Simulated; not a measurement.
## Geometry relaxation of Ti$_{3}$O$_{3}$F$_{2}$ (part 1 of 3)

System: Ti$_{3}$O$_{3}$F$_{2}$ (slab, 8 atoms in the cell).
Method: DFT PBE, scalar-relativistic, plane waves, PAW, spin-polarised.

The structure derives from a Materials Project entry. The input holds or restrains some coordinates. Forces given for the steps count only the free coordinates. It belongs to a series of runs on one base structure; here: clean surface, atoms relaxed. Figures and captions count atoms from 1; the log counts them from 0 in places.

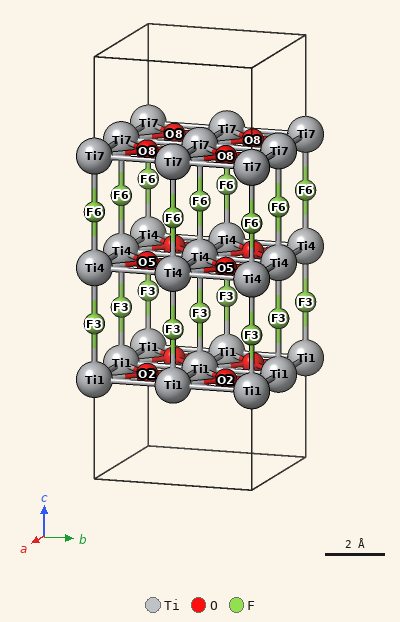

**Figure 1.** The structure as given in the input (ball-and-stick view of the 2 × 2 repeat of the cell, with the vacuum cut short, seen slightly off an axis; atoms are numbered from 1 in the order of the input). An atom can appear more than once, as a periodic image.

## The input
```yaml
crystal:
  lattice:
    - [2.86245999, 0.0, 0.0]
    - [0.0, 2.86245999, 0.0]
    - [0.0, 0.0, 25.8704115059]
  atoms:
    - { symbol: Ti, position: [0.0, 0.0, 0.347887779], spin: 1.0 }
    - { symbol: O, position: [0.5, 0.5, 0.347887779] }
    - { symbol: F, position: [0.0, 0.0, 0.4239438895] }
    - { symbol: Ti, position: [0.0, 0.0, 0.5], spin: 1.0 }
    - { symbol: O, position: [0.5, 0.5, 0.5] }
    - { symbol: F, position: [0.0, 0.0, 0.5760561105] }
    - { symbol: Ti, position: [0.0, 0.0, 0.652112221], spin: 1.0 }
    - { symbol: O, position: [0.5, 0.5, 0.652112221] }
basis:
  ecutwfc: 420
  fft_grid_basis: typed
kpoints:
  mp_grid: { grid: [9, 9, 1] }
hamiltonian:
  xc: pbe
scf:
  occupations: { method: gaussian, width: 0.05 }
output:
  forces: true
  eigenvalues: true
  populations: true
efield:
  axis: 3
  dipole_correction: true
  ramp_width: 0.04
magnetization:
  spin_polarized: true
relax:
  adjacent_minimum: "off"
  f_tol: 0.04
  max_steps: 40
  constraints: [{ sites: [0, 1, 2] }]
```

Run on 1 thread of Arm Neoverse V1, 24 GiB of memory available, shared host.

Launch command:
```bash
dft run input.yaml --threads 1 --pin off --max-ram 2211MiB --backend cpu --events-out ev --progress --plain --runs-dir out
```

## Log
```
Engine: dft, aarch64-unknown-linux-gnu
Pseudopotentials: kind: paw
Pseudopotential: Ti, paw, valence charge 12, recommended cutoff 420 eV (normal), Ti.paw
Pseudopotential: O, paw, valence charge 6, recommended cutoff 420 eV (normal), O.paw
Pseudopotential: F, paw, valence charge 7, recommended cutoff 420 eV (normal), F.paw
Functional definition: PBE
  parameter kappa = 0.804
  parameter beta = 0.06672455060314922
  exchange = pbe_x(kappa = kappa, mu = beta*pi^2/3)
  correlation = pbe_c(beta = beta)
Crystal: 8 atoms, lattice volume = 211.974 Å³
Basis set: ecut = 420 eV, 4147 PW (Γ), exchange–correlation on 40×40×360 points (8 copies of the dense FFT grid, shifted against one another)
Bands: 44, of which v1, the nominal top of the filled ones, is band 34 counted from 1 (33 counted from 0)
Symmetry: 8 space group operations
k-points: 15 of 81
Non-local potential: Ti, projectors of the file, l = 0: 3, l = 1: 2, l = 2: 3, l = 3: 1
Non-local potential: O, projectors of the file, l = 0: 2, l = 1: 2, l = 2: 1
Non-local potential: F, projectors of the file, l = 0: 2, l = 1: 2, l = 2: 1
PAW form: soft (Blöchl's): semilocal exchange-correlation on the pseudo side does not see the compensation charge
PAW one-centre angular grid: Ti, 590 points (default); XC on 64 Gauss nodes
PAW one-centre angular grid: O, 110 points (default); XC on 64 Gauss nodes
PAW one-centre angular grid: F, 110 points (default); XC on 64 Gauss nodes
Initial density: superposition of atomic densities (neutral atoms: chi_scale 0, normalization atom)
Starting moments: Σ|m| = 3 μB on 3 of 8 sites
Initial wavefunctions: pseudopotential atomic-orbital guess
Functional: x = pbe(κ = 0.804, μ = 0.2195149727645171), c = pbe(β = 0.06672455060314922)
SCF iter   1: F=—  HF=-10834.910176 eV  |F-HF|=—  |Δ(HF+E_count)|=         —  Δρ=5.70e-2 (↑5.70e-2 ↓5.29e-2)  dr2=3.09e1  dr2_m=1.90e-1  M=2.106 μB ∫|m|=2.155 μB  β_m=1.00  ethr=3.10e-3  p=0.000 e·Å  D=2.04e-13 V/Å  ΔV_dip=-0.00 eV  dr2_dipole=7.89e-9  V_vac-E_F(+/−)=5.82/5.82 eV  ⟨swp⟩=6.6  Hψ=5450  notcnv=0
Mixer restart at iter 1: flushing history
efield: sawtooth ramp at fractional position 0.9800 (placed from the atoms, in the widest stretch of the axis that holds none; the zero of the levels goes with the place), width 0.0400; the density the first Hamiltonian is built on has a dipole p = 0.000 e·Å; the dipole correction subtracts the counter field D = 2.04e-13 V/Å, which shifts the + side's vacuum level by -0.00 eV against the − side's; the planar-averaged density in the ramp window peaks in size at 4.3e-7 e/Å³
preconditioner: auto → LDOS  [metal: Δε(μ)=0.020 eV  Ē_g=9.700 eV  σ=0.050 eV  W_gap=0.22  n_scr=38 (ndim 8)  ℏωp=14.9 eV  f_vac=0.532  D(μ)=5.37/eV (n_scr^D=16)]
spin=Collinear: LDOS preconditioning applied to the charge; magnetization (m = ρ↑ − ρ↓) channel mixes plain (no charge-response kernel on spin).
SCF iter   2: F=—  HF=-10829.592177 eV  |F-HF|=—  |Δ(HF+E_count)|=    5.32e0  Δρ=3.09e-2 (↑3.09e-2 ↓2.97e-2)  dr2=1.11e1  dr2_m=1.31e-2  M=1.935 μB ∫|m|=1.996 μB  β_m=0.47  ethr=3.10e-3  p=0.000 e·Å  D=1.08e-4 V/Å  ΔV_dip=-0.00 eV  dr2_dipole=7.85e-6  V_vac-E_F(+/−)=4.30/4.30 eV  ⟨swp⟩=2.8  Hψ=2483  notcnv=0  defer=93
density mixer auto → msr1: a metal under ldos (density of states about μ 1.76 of a free-electron gas's, 38 screened modes)
SCF iter   3: F=—  HF=-10826.666158 eV  |F-HF|=—  |Δ(HF+E_count)|=    2.93e0  Δρ=9.06e-3 (↑9.06e-3 ↓7.87e-3)  dr2=9.55e-1  dr2_m=3.04e-2  M=1.485 μB ∫|m|=1.643 μB  β_m=0.58  ethr=3.10e-3  p=0.000 e·Å  D=1.68e-4 V/Å  ΔV_dip=-0.00 eV  dr2_dipole=1.69e-5  V_vac-E_F(+/−)=2.50/2.50 eV  ⟨swp⟩=3.8  Hψ=2818  notcnv=0  defer=90
SCF iter   4: F=—  HF=-10826.726738 eV  |F-HF|=—  |Δ(HF+E_count)|=   6.06e-2  Δρ=4.01e-3 (↑4.01e-3 ↓2.95e-3)  dr2=8.79e-2  dr2_m=7.18e-3  M=1.485 μB ∫|m|=1.609 μB  β_m=0.73  ethr=1.40e-3  p=-0.000 e·Å  D=-2.05e-5 V/Å  ΔV_dip=0.00 eV  dr2_dipole=4.73e-7  V_vac-E_F(+/−)=2.84/2.84 eV  ⟨swp⟩=2.6  Hψ=1880  notcnv=0  defer=79
SCF iter   5: F=—  HF=-10826.791157 eV  |F-HF|=—  |Δ(HF+E_count)|=         —  Δρ=4.19e-3 (↑4.19e-3 ↓3.10e-3)  dr2=4.05e-2  dr2_m=2.37e-2  M=1.166 μB ∫|m|=1.251 μB  β_m=0.73  ethr=1.29e-4  p=-0.000 e·Å  D=-5.92e-5 V/Å  ΔV_dip=0.00 eV  dr2_dipole=1.88e-7  V_vac-E_F(+/−)=2.91/2.90 eV  ⟨swp⟩=3.2  Hψ=2321  notcnv=0  defer=79
SCF iter   6: F=—  HF=-10826.795441 eV  |F-HF|=—  |Δ(HF+E_count)|=   4.28e-3  Δρ=2.90e-3 (↑2.90e-3 ↓2.87e-3)  dr2=4.55e-3  dr2_m=1.59e-2  M=0.974 μB ∫|m|=1.039 μB  β_m=0.79  ethr=5.96e-5  p=-0.000 e·Å  D=-5.47e-5 V/Å  ΔV_dip=0.00 eV  dr2_dipole=3.69e-8  V_vac-E_F(+/−)=2.95/2.95 eV  ⟨swp⟩=2.5  Hψ=2049  notcnv=0  defer=79
SCF iter   7: F=—  HF=-10826.799285 eV  |F-HF|=—  |Δ(HF+E_count)|=   3.84e-3  Δρ=1.52e-3 (↑1.27e-3 ↓1.52e-3)  dr2=4.61e-3  dr2_m=2.97e-3  M=0.794 μB ∫|m|=0.850 μB  β_m=0.93  ethr=6.70e-6  p=-0.000 e·Å  D=-2.71e-5 V/Å  ΔV_dip=0.00 eV  dr2_dipole=1.94e-7  V_vac-E_F(+/−)=2.98/2.98 eV  ⟨swp⟩=2.4  Hψ=2633  notcnv=0  defer=72
SCF iter   8: F=—  HF=-10826.804083 eV  |F-HF|=—  |Δ(HF+E_count)|=   4.80e-3  Δρ=1.68e-3 (↑1.68e-3 ↓1.63e-3)  dr2=1.91e-2  dr2_m=2.64e-3  M=0.599 μB ∫|m|=0.873 μB  β_m=0.87  ethr=6.70e-6  p=-0.000 e·Å  D=-3.76e-6 V/Å  ΔV_dip=0.00 eV  dr2_dipole=3.83e-7  V_vac-E_F(+/−)=3.03/3.03 eV  ⟨swp⟩=2.5  Hψ=2677  notcnv=0  defer=65  recentre
SCF iter   9: F=—  HF=-10826.802660 eV  |F-HF|=—  |Δ(HF+E_count)|=   1.42e-3  Δρ=1.37e-3 (↑1.11e-3 ↓1.37e-3)  dr2=2.60e-3  dr2_m=2.52e-3  M=0.591 μB ∫|m|=0.876 μB  β_m=0.30  ethr=6.70e-6  p=-0.000 e·Å  D=-8.11e-6 V/Å  ΔV_dip=0.00 eV  dr2_dipole=9.00e-8  V_vac-E_F(+/−)=3.00/3.00 eV  ⟨swp⟩=2.3  Hψ=2218  notcnv=0  defer=57
SCF iter  10: F=—  HF=-10826.803536 eV  |F-HF|=—  |Δ(HF+E_count)|=   8.76e-4  Δρ=7.81e-4 (↑7.81e-4 ↓7.04e-4)  dr2=4.72e-4  dr2_m=1.01e-3  M=0.483 μB ∫|m|=0.886 μB  β_m=0.41  ethr=3.83e-6  p=0.000 e·Å  D=3.51e-6 V/Å  ΔV_dip=-0.00 eV  dr2_dipole=1.14e-8  V_vac-E_F(+/−)=3.00/3.00 eV  ⟨swp⟩=2.3  Hψ=2574  notcnv=0  defer=59
SCF iter  11: F=—  HF=-10826.805898 eV  |F-HF|=—  |Δ(HF+E_count)|=   2.36e-3  Δρ=1.71e-3 (↑1.46e-3 ↓1.71e-3)  dr2=1.48e-3  dr2_m=4.79e-3  M=0.326 μB ∫|m|=0.879 μB  β_m=0.50  ethr=6.94e-7  p=0.000 e·Å  D=2.76e-5 V/Å  ΔV_dip=-0.00 eV  dr2_dipole=8.28e-8  V_vac-E_F(+/−)=2.99/2.99 eV  ⟨swp⟩=3.5  Hψ=3052  notcnv=0  defer=64  recentre
SCF iter  12: F=—  HF=-10826.804553 eV  |F-HF|=—  |Δ(HF+E_count)|=   1.34e-3  Δρ=3.94e-4 (↑3.65e-4 ↓3.94e-4)  dr2=7.13e-5  dr2_m=2.76e-4  M=0.407 μB ∫|m|=0.871 μB  β_m=0.75  ethr=6.94e-7  p=0.000 e·Å  D=6.26e-6 V/Å  ΔV_dip=-0.00 eV  dr2_dipole=5.25e-10  V_vac-E_F(+/−)=3.00/3.00 eV  ⟨swp⟩=3.3  Hψ=2721  notcnv=0  defer=59
SCF iter  13: F=—  HF=-10826.805768 eV  |F-HF|=—  |Δ(HF+E_count)|=   1.22e-3  Δρ=9.83e-4 (↑7.63e-4 ↓9.83e-4)  dr2=8.02e-4  dr2_m=1.46e-3  M=0.321 μB ∫|m|=0.855 μB  β_m=0.81  ethr=1.05e-7  p=0.000 e·Å  D=1.06e-5 V/Å  ΔV_dip=-0.00 eV  dr2_dipole=4.68e-11  V_vac-E_F(+/−)=3.00/3.00 eV  ⟨swp⟩=3.9  Hψ=3099  notcnv=0  defer=62  recentre
SCF iter  14: F=—  HF=-10826.805702 eV  |F-HF|=—  |Δ(HF+E_count)|=   6.65e-5  Δρ=4.58e-4 (↑3.66e-4 ↓4.58e-4)  dr2=3.46e-4  dr2_m=3.22e-4  M=0.329 μB ∫|m|=0.841 μB  β_m=0.78  ethr=1.05e-7  p=0.000 e·Å  D=4.39e-6 V/Å  ΔV_dip=-0.00 eV  dr2_dipole=1.16e-8  V_vac-E_F(+/−)=3.02/3.02 eV  ⟨swp⟩=2.7  Hψ=2493  notcnv=0  defer=62
SCF iter  15: F=—  HF=-10826.805675 eV  |F-HF|=—  |Δ(HF+E_count)|=   2.68e-5  Δρ=3.32e-4 (↑2.99e-4 ↓3.32e-4)  dr2=5.58e-5  dr2_m=1.89e-4  M=0.325 μB ∫|m|=0.831 μB  β_m=0.64  ethr=1.05e-7  p=-0.000 e·Å  D=-1.09e-6 V/Å  ΔV_dip=0.00 eV  dr2_dipole=1.57e-7  V_vac-E_F(+/−)=3.03/3.03 eV  ⟨swp⟩=2.9  Hψ=2378  notcnv=0  defer=62
SCF iter  16: F=—  HF=-10826.805659 eV  |F-HF|=—  |Δ(HF+E_count)|=   1.60e-5  Δρ=2.01e-4 (↑1.85e-4 ↓2.01e-4)  dr2=1.10e-5  dr2_m=7.11e-5  M=0.325 μB ∫|m|=0.824 μB  β_m=0.57  ethr=8.21e-8  p=0.000 e·Å  D=1.18e-6 V/Å  ΔV_dip=-0.00 eV  dr2_dipole=3.68e-8  V_vac-E_F(+/−)=3.03/3.03 eV  ⟨swp⟩=2.1  Hψ=2251  notcnv=0  defer=62
SCF iter  17: F=—  HF=-10826.805665 eV  |F-HF|=—  |Δ(HF+E_count)|=   5.84e-6  Δρ=5.66e-5 (↑5.66e-5 ↓4.54e-5)  dr2=4.39e-6  dr2_m=4.81e-6  M=0.331 μB ∫|m|=0.821 μB  β_m=0.79  ethr=1.62e-8  p=-0.000 e·Å  D=-7.82e-7 V/Å  ΔV_dip=0.00 eV  dr2_dipole=7.59e-10  V_vac-E_F(+/−)=3.03/3.03 eV  ⟨swp⟩=2.5  Hψ=2381  notcnv=0  defer=60
SCF iter  18: F=—  HF=-10826.805663 eV  |F-HF|=—  |Δ(HF+E_count)|=   1.94e-6  Δρ=2.60e-5 (↑1.92e-5 ↓2.60e-5)  dr2=1.14e-5  dr2_m=3.89e-7  M=0.329 μB ∫|m|=0.814 μB  β_m=0.75  ethr=6.45e-9  p=0.000 e·Å  D=4.61e-7 V/Å  ΔV_dip=-0.00 eV  dr2_dipole=4.62e-8  V_vac-E_F(+/−)=3.04/3.04 eV  ⟨swp⟩=2.6  Hψ=2408  notcnv=0  defer=60
SCF iter  19: F=-10826.805665 eV  HF=-10826.805665 eV  |F-HF|=4.11e-7  |Δ(HF+E_count)|=   2.35e-6  Δρ=1.11e-5 (↑7.22e-6 ↓1.11e-5)  dr2=6.81e-7  dr2_m=9.40e-8  M=0.331 μB ∫|m|=0.816 μB  ethr=6.45e-9  p=-0.000 e·Å  D=-9.76e-7 V/Å  ΔV_dip=0.00 eV  dr2_dipole=3.45e-9  V_vac-E_F(+/−)=3.04/3.04 eV  ⟨swp⟩=10.7  Hψ=6070  notcnv=0
SCF 1 converged in 19 iterations: F = -10826.805665 eV  dr2 = 6.81e-7
  greatest PAW one-centre occupation: 0.999 electrons in one spin orbital (limit 2), on the Ti atom at site 3 (counted from 0), in its partial waves of l = 0
relax step   1: F+E_penalty+E_count = -10826.80566471 eV  Δ(F+E_penalty+E_count) = +0.000e0 eV  max|allowed force component| = 7.852e-1 eV/Å  Δτ_max = 0.0000 Å  (19 SCF iters, dr2 threshold 4.00e-5 eV, accepted)
Initial density: handed on by an earlier stage of this run
Starting moments: Σ|m| = 3 μB on 3 of 8 sites; this step starts from the density that it was given
Initial wavefunctions: those handed on with the density
iter 1 solved again at ethr=9.04e-5 eV; its pass at ethr=3.10e-3 eV (dr2=6.14e-2 eV) is discarded
```

Cost: the PBE relaxation behind this (8 atoms in its input) took 6.2 min on one thread of Arm Neoverse V1. The machine was shared, and the program was a development build.
